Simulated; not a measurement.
**Single-point calculation, with input and output: W**

The run: single-point calculation of W (Fm-3m, 1 atom in the cell). Method and program: DFT PBE+D3(BJ), scalar-relativistic, plane waves, PAW, PAW set soft_1, no spin polarisation.

The structure derives from an entry of the Crystallography Open Database. Figures and captions count atoms from 1; the log counts them from 0 in places.

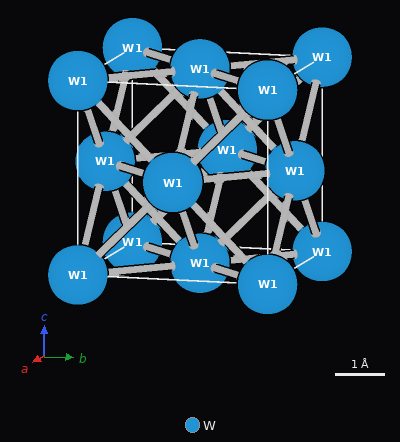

The input geometry (ball-and-stick view of the cell 4 times as large as that of the calculation, set on its symmetry axes, seen slightly off an axis; atoms are numbered from 1 in the order of the input). An atom can appear more than once, as a periodic image.

### Input
```yaml
crystal:
  lattice:
    - [0.0, 2.03, 2.03]
    - [2.03, 0.0, 2.03]
    - [2.03, 2.03, 0.0]
  atoms:
    - { symbol: W, position: [0.0, 0.0, 0.0] }
basis:
  ecutwfc: 420
kpoints:
  mp_grid: { grid: [8, 8, 8] }
hamiltonian:
  xc: pbe
  pseudopotentials: { kind: paw, paw: { folder: soft_1 } }
  dispersion: d3bj
scf:
  occupations: { method: gaussian, width: 0.1 }
output:
  forces: true
  stress: true
  eigenvalues: true
```

Machine: 4 threads of Arm Neoverse N1, 98 GiB of memory available, shared host.

Run as:
```bash
dft run input.yaml --threads 4 --pin off --max-ram 12288MiB --backend cpu --events-out ev --progress --plain --runs-dir out
```

### Output
```
Engine: dft, aarch64-unknown-linux-gnu
Pseudopotentials: kind: paw
Pseudopotential: W, paw, valence charge 14, recommended cutoff 420 eV (normal), [file]
Functional definition: PBE
  parameter kappa = 0.804
  parameter beta = 0.06672455060314922
  exchange = pbe_x(kappa = kappa, mu = beta*pi^2/3)
  correlation = pbe_c(beta = beta)
Crystal: 1 atoms, lattice volume = 16.731 Å³
Basis set: ecut = 420 eV, 331 PW (Γ), exchange–correlation on 40×40×40 points (8 copies of the dense FFT grid, shifted against one another)
Bands: 11, of which v1, the nominal top of the filled ones, is band 7 counted from 1 (6 counted from 0)
Symmetry: 48 space group operations
Space group: Fm-3m (ITA 225), of the structure as read, at distance tolerance 2.6e-5 Å
k-points: 29 of 512
Non-local potential: W, projectors of the file, l = 0: 3, l = 1: 2, l = 2: 2, l = 3: 1
PAW form: soft (Blöchl's): semilocal exchange-correlation on the pseudo side does not see the compensation charge
PAW one-centre angular grid: W, 590 points (default); XC on 64 Gauss nodes
Initial density: superposition of atomic densities (chi_scale 0.1, normalization cell)
Initial wavefunctions: pseudopotential atomic-orbital guess
Functional: x = pbe(κ = 0.804, μ = 0.2195149727645171), c = pbe(β = 0.06672455060314922)
SCF iter   1: F=—  HF=-10386.306632 eV  |F-HF|=—  |Δ(HF+E_count)|=         —  Δρ=5.69e-2  dr2=5.37e-1  ethr=3.10e-3  ⟨swp⟩=5.1  Hψ=1696  notcnv=0
preconditioner: auto → none  [metal: Δε(μ)=0.031 eV  Ē_g=8.549 eV  σ=0.100 eV  W_gap=0.17  n_scr=0 (ndim 8)  ℏωp=22.2 eV  f_vac=0.000  D(μ)=1.51/eV (n_scr^D=14)]
SCF iter   2: F=—  HF=-10386.114390 eV  |F-HF|=—  |Δ(HF+E_count)|=   1.92e-1  Δρ=1.93e-2  dr2=3.40e-2  ethr=3.10e-3  ⟨swp⟩=2.9  Hψ=804  notcnv=0  defer=4
SCF iter   3: F=—  HF=-10386.107010 eV  |F-HF|=—  |Δ(HF+E_count)|=   7.38e-3  Δρ=5.57e-3  dr2=1.96e-3  ethr=2.43e-4  ⟨swp⟩=2.9  Hψ=452  notcnv=0  defer=4
SCF iter   4: F=—  HF=-10386.106722 eV  |F-HF|=—  |Δ(HF+E_count)|=   2.88e-4  Δρ=2.65e-4  dr2=3.03e-6  ethr=1.40e-5  ⟨swp⟩=1.0  Hψ=315  notcnv=0  defer=4
SCF iter   5: F=—  HF=-10386.106725 eV  |F-HF|=—  |Δ(HF+E_count)|=   2.84e-6  Δρ=3.22e-5  dr2=1.39e-7  ethr=7.14e-10  ⟨swp⟩=7.0  Hψ=1651  notcnv=0
SCF iter   6: F=-10386.106725 eV  HF=-10386.106725 eV  |F-HF|=2.91e-11  |Δ(HF+E_count)|=   5.50e-8  Δρ=2.60e-6  dr2=3.38e-10  ethr=7.14e-10  ⟨swp⟩=4.0  Hψ=933  notcnv=0
SCF 1 converged in 6 iterations: F = -10386.106725 eV  dr2 = 3.38e-10
  greatest PAW one-centre occupation: 0.999 electrons in one spin orbital (limit 2), on the W atom at site 0 (counted from 0), in its partial waves of l = 0
```

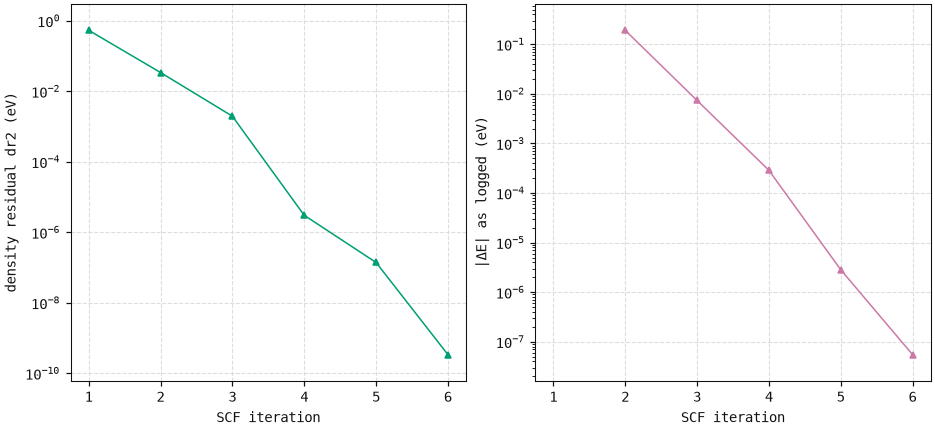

Convergence of the self-consistent field: density residual dr2 and size of the energy change against the SCF iteration. The residual falls at every step.

```
SCF converged after 6 iterations
Free energy (F): -10386.106725 eV
Harris-Foulkes:  -10386.106725 eV  (|F-HF|=2.91e-11)
Internal energy: -10386.098207 eV  (E = F + TS)
E sigma→0 (E₀):  -10386.102466 eV
Entropy (-TS):   -0.008518 eV (-8.518 meV/atom)
Fermi energy:    20.561227 eV
--- Per-component energies (eV) ---
  E_band       = -101.333013
  E_kinetic    = 419.759287
  E_local      = -580.182956  (includes V_loc(G=0)·N_el)
  E_nonlocal   = -25.364524
  E_hartree    = 238.491924
  E_xc         = -266.848887
  E_vxc        = -230.214416  (∫ρ·V_xc dr)
  E_paw        = -8577.699916  (= ΣΔE_a)
  E_vpaw       = -162.314057  (= ΣTr[D̂ρ^β])
  E_aug_tail   = 0.000156  (compensation charges beyond the density's cutoff)
  E_ewald      = -1593.595583
  E_disp       = -0.657707  (pairwise vdW)
  E_smearing   = -0.008518  (= −TS)
  E_closure    = -0.000000  (closes the sum)
  Σ components = -10386.106725   (vs F -10386.106725, Δ=0.00e0)
--- Forces (eV/Å), atoms counted from 1 ---
  atom   1  W     -0.00000000    -0.00000000     0.00000000
  max |Σ_I F_I| component: 1.40e-31 eV/Å
--- Stress (GPa, compression-positive) ---
      -10.762757       0.000000       0.000000
        0.000000     -10.762757      -0.000000
        0.000000      -0.000000     -10.762757
  P = ⅓ Tr σ = -10.7628 GPa (-107.628 kbar)
--- Band table (eV; the first three rows and the last of 29) ---
  k-point 0: bands = ["-53.0462", "-16.7061", "-16.7061", "-16.7061", "11.7363", "20.0809", "20.0809", "20.0809", "23.1251", "23.1251", "33.3804"]
  k-point 1: bands = ["-53.0320", "-16.8730", "-16.7276", "-16.7276", "12.3864", "19.6318", "20.3560", "20.3560", "22.9105", "22.9105", "34.5721"]
  k-point 2: bands = ["-52.9975", "-17.2621", "-16.7792", "-16.7792", "13.9238", "19.1012", "20.5117", "20.5117", "23.2193", "23.2193", "33.5749"]
  k-point 28: bands = ["-52.9163", "-17.4132", "-17.4132", "-17.1117", "16.9919", "18.6472", "18.6472", "21.8838", "26.2505", "30.5606", "31.1282"]
```

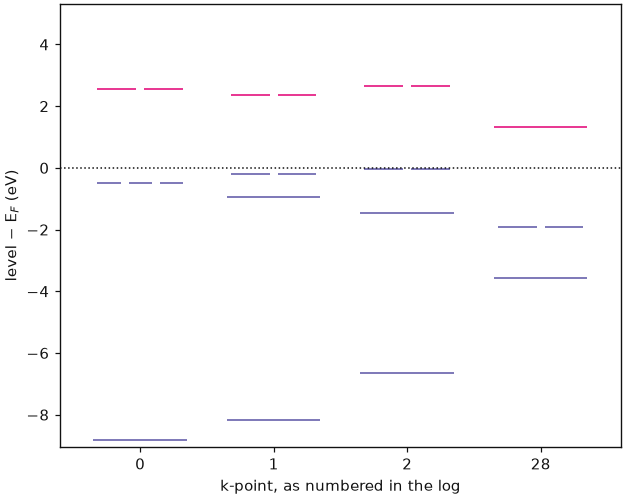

Kohn–Sham levels near the Fermi level (dotted) at the few k-points that the log prints; levels within 0.02 eV of each other stand side by side. The system is metallic on the full mesh.

### Summary

```json
{"quantity": "outcome", "value": "converged"}
{"quantity": "space group (tolerance 0.01 Å)", "value": "Fm-3m (225)"}
{"quantity": "electrons treated", "value": "14"}
{"quantity": "free energy", "value": "−10386.1067 eV"}
{"quantity": "Fermi energy", "value": "20.561 eV"}
{"quantity": "gap on the k-point mesh", "value": "none (metallic)"}
{"quantity": "pressure", "value": "−10.76 GPa"}
{"quantity": "largest force (length of the vector)", "value": "under 0.001 eV/Å"}
{"quantity": "wall time", "value": "0.51 s (CPU time 1.1 s)"}
{"quantity": "peak memory", "value": "0.25 GiB"}
```

### Notes

Spin–orbit coupling is left out, which matters for W. The cell is under a tension of 10.8 GPa at this level, so it is not at its equilibrium volume.
